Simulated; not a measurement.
# Lattice thermal conductivity of KCl from first principles

Sylvite (KCl) in the cubic space group Fm3̄m, with a = 6.077 Å. LDA force constants from the program, at the computed lattice constants; third-order terms from a 3 × 3 × 3 supercell, between atoms up to 4.4 Å apart, 17 × 17 × 17 phonon wavevectors.

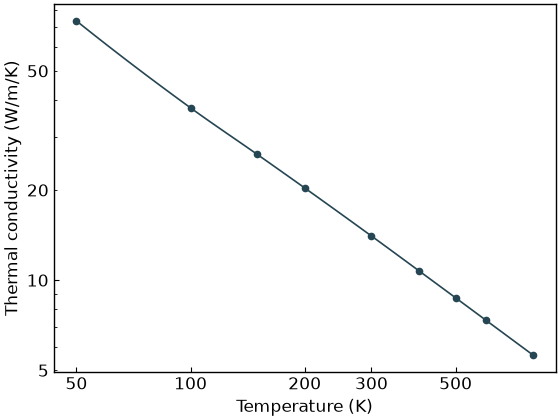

At 300 K the lattice conducts 14 W/m/K. From 300 K up the conductivity falls as T to the power −0.93, close to the 1/T that scattering between three phonons gives. Three-phonon scattering and scattering by natural isotopes are included, solved beyond the relaxation-time approximation. Four-phonon processes, which would lower the values, aren't included, nor are surfaces and defects, which limit real samples at low temperature.

Run time: 21 min on 8 threads of Arm Neoverse V1, shared host (finite-displacement phonons and thermal conductivity, LDA, KCl, 2 atoms in the unit cell, k-mesh 6×6×6, cutoff 420 eV, q-mesh 6×6×6, third-order supercell 3×3×3, dense mesh 17×17×17).
